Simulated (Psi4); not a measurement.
# H2S (hydrogen sulfide) at CC3/aug-cc-pVTZ

What is the energy change on altering one bond length of H2S (hydrogen sulfide) at CC3/aug-cc-pVTZ? 

Program for the calculation: Psi4 1.11.

**Experimental background.**

For the gas, Raman spectroscopy puts the symmetric stretch ν₁ at 2602 cm⁻¹ at room temperature, in a natural fluid inclusion that also holds CH₄, CO₂ and N₂ [3]. Infrared absorption of H₂S diluted in SF₆ has its characteristic peak at 2625 cm⁻¹ [2]. The first is assigned to ν₁ but lies roughly 10 cm⁻¹ below the value of the isolated molecule, as expected for a dense gas mixture. The second is a maximum within the rotational structure, not a band origin, and does not separate the symmetric from the antisymmetric stretch.

In ice at 10 K, H₂S formed from SO₂ and H atoms absorbs at 2559 cm⁻¹ [1]. A small band at 1860 cm⁻¹ in the deuterium experiment is assigned to the D–S stretch of solid D₂S [1]. Both belong to molecules with neighbours, which lower the stretching frequency, so the gas values suit a free-molecule calculation better. Harmonic S–H frequencies should be expected roughly 4% above the measured fundamentals.

Photofragment excitation of jet-cooled H₂S in argon gives a single rovibronic line, 0₀₀–1₁₀ (upper–lower), at 71877.7 cm⁻¹, and a feature dominated by 1₁₀–0₀₀ at 71916.5 cm⁻¹ [4]. The rotationless band origin lies between them. These lines test energy differences between specific levels, not a vertical excitation energy.

Sources

[1] "Chemical pathways of SO2 with hydrogen atoms on interstellar ice analogues" (2024, arXiv:2411.09129)
[2] "Electrochemical and Infrared Absorption Spectroscopy Detection of SF6 Decomposition Products" (2017, doi:10.3390/s17112627)
[3] "Phase transitions in natural C-O-H-N-S fluid inclusions - implications for gas mixtures and the behavior of solid H2S at low temperatures" (2021, doi:10.1038/s41467-021-27269-6)
[4] "Rotational and nuclear-spin level dependent photodissociation dynamics of H2S" (2021, doi:10.1038/s41467-021-24782-6)

This is context; the session makes no direct comparison.

### 1 The system as given

H2S has 3 atoms, charge 0, and is taken as a singlet. As SMILES, `S`. The shape is that of a PBE0-D4/def2-TZVP optimisation.

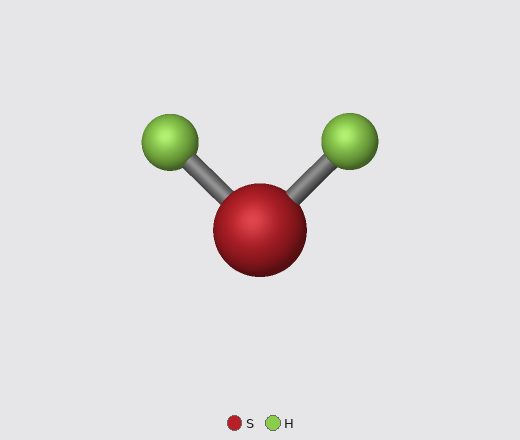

Viewed from a chosen angle; sulfur red, hydrogen green.

### 2 The energy at CC3/aug-cc-pVTZ

h2s.in

```
memory 1600 MB

molecule system {
  S      0.495500    -0.280600     0.243900
  H      0.097900     0.997700     0.162400
  H     -0.593400    -0.717100    -0.406300
  symmetry c1
  no_reorient
  no_com
}

set reference rhf
set puream true
set e_convergence 1e-09
set d_convergence 1e-08
set scf_type pk
set num_frozen_docc 5

energy('cc3/aug-cc-pVTZ')
```

Launch:

```
$ psi4 -n 1 h2s.in h2s.out
```

h2s.out:

```text
[...]
  Running in c1 symmetry.
[...]
  Nuclear repulsion =   12.899079478906824
[...]
  Multiplicity = 1
[...]
  Nalpha       = 9
  Nbeta        = 9
[...]
    Number of basis functions: 96
[...]
   @RHF iter   1:  -398.67932702853972   -2.64811e-01   2.23923e-03 DIIS/ADIIS
[...]
   @RHF iter  10:  -398.71378913261248   -2.10321e-12   2.04145e-09 DIIS
[...]
    Orbital Energies [Eh]
    ---------------------
    Doubly Occupied:
       1A    -91.967428     2A     -8.969399     3A     -6.650676
       4A     -6.649907     5A     -6.648624     6A     -0.981172
       7A     -0.588736     8A     -0.501288     9A     -0.385458
[...]
  @RHF Final Energy:  -398.71378913261248
   => Energetics <=
    Nuclear Repulsion Energy =             12.8990794789068239
    One-Electron Energy =                -576.5403593582252597
    Two-Electron Energy =                 164.9274907467059563
    Total Energy =                       -398.7137891326124191
[...]
 Multipole Moments:
 ------------------------------------------------------------------------------------
     Multipole            Electronic (a.u.)      Nuclear  (a.u.)        Total (a.u.)
 ------------------------------------------------------------------------------------
 L = 1.  Multiply by 2.5417464519 to convert [e a0] to [Debye]
 Dipole X            :        -14.3887754           14.0453894           -0.3433859
 Dipole Y            :          8.1483332           -7.9538573            0.1944759
 Dipole Z            :         -7.0825860            6.9135630           -0.1690230
 Magnitude           :                                                    0.4293059
[...]
      * MP2 total energy                      = -398.908793014550952
[...]
```

Wall time 80 s (1 thread of Intel Xeon Platinum 8488C (Sapphire Rapids), shared host); peak memory 1.1 GiB.

### 3 The distorted shape

calc.inp

```
memory 1.6 GB

molecule mol {
  0 1
  S      0.822132    -0.149665     0.438938
  H      0.424532     1.128635     0.357438
  H     -0.593400    -0.717100    -0.406300
  symmetry c1
}

set {
  puream          true
  e_convergence   1e-09
  d_convergence   1e-08
  scf_type        pk
  num_frozen_docc 5
}

e, wfn = energy("cc3/aug-cc-pVTZ", return_wfn=True)
```

Launch:

```
$ psi4 calc.inp calc.out -n 1
```

calc.out:

```text
[...]
  Running in c1 symmetry.
[...]
  Nuclear repulsion =   11.404936181767493
[...]
  Multiplicity = 1
[...]
  Nalpha       = 9
  Nbeta        = 9
[...]
    Number of basis functions: 96
[...]
   @RHF iter   1:  -398.61669748694442   -4.02126e-01   2.43259e-03 DIIS/ADIIS
[...]
   @RHF iter  11:  -398.66413895072185   -2.67164e-12   2.00841e-09 DIIS
[...]
    Orbital Energies [Eh]
    ---------------------
    Doubly Occupied:
       1A    -91.990625     2A     -8.986966     3A     -6.667751
       4A     -6.666974     5A     -6.665800     6A     -0.950012
       7A     -0.549702     8A     -0.469059     9A     -0.386315
[...]
  @RHF Final Energy:  -398.66413895072185
   => Energetics <=
    Nuclear Repulsion Energy =             11.4049361817674928
    One-Electron Energy =                -573.4717397064616762
    Two-Electron Energy =                 163.4026645739722596
    Total Energy =                       -398.6641389507218491
[...]
 Multipole Moments:
 ------------------------------------------------------------------------------------
     Multipole            Electronic (a.u.)      Nuclear  (a.u.)        Total (a.u.)
 ------------------------------------------------------------------------------------
 L = 1.  Multiply by 2.5417464519 to convert [e a0] to [Debye]
 Dipole X            :          1.4400865           -1.7931304           -0.3530439
 Dipole Y            :         -0.4142385            0.6291489            0.2149103
 Dipole Z            :          0.0000000           -0.0000000            0.0000000
 Magnitude           :                                                    0.4133115
[...]
      * MP2 total energy                      = -398.863484099449465
[...]
```

Wall time 92 s (1 thread of Intel Xeon Platinum 8488C (Sapphire Rapids), shared host); peak memory 1.1 GiB.

### 4 Results

Level: CC3/aug-cc-pVTZ, 5 core orbitals frozen.

| quantity | value |
| --- | --- |
| first shape: ground-state or mean-field energy | -398.94104 Eh |
| first shape: HOMO energy (Hartree–Fock orbitals) | -10.49 eV |
| first shape: LUMO energy (Hartree–Fock orbitals) | 0.78 eV |
| first shape: HOMO–LUMO gap (Hartree–Fock orbitals) | 11.27 eV |
| first shape: correlation energy (5 core orbitals frozen) | -227.3 mEh |
| first shape: T1 diagnostic | 0.010 |
| distorted shape: ground-state or mean-field energy | -398.89966 Eh |
| distorted shape: HOMO energy (Hartree–Fock orbitals) | -10.51 eV |
| distorted shape: LUMO energy (Hartree–Fock orbitals) | 0.59 eV |
| distorted shape: HOMO–LUMO gap (Hartree–Fock orbitals) | 11.10 eV |
| distorted shape: correlation energy (5 core orbitals frozen) | -235.5 mEh |
| distorted shape: T1 diagnostic | 0.012 |
| energy change with the S1–H3 bond stretched from 1.341 to 1.744 Å | 1.126 eV |

**Reading.** With the S1–H3 bond stretched from 1.341 to 1.744 Å the energy rises by 1.13 eV (109 kJ/mol). The first shape isn't relaxed at this level, so the change isn't measured from a minimum.
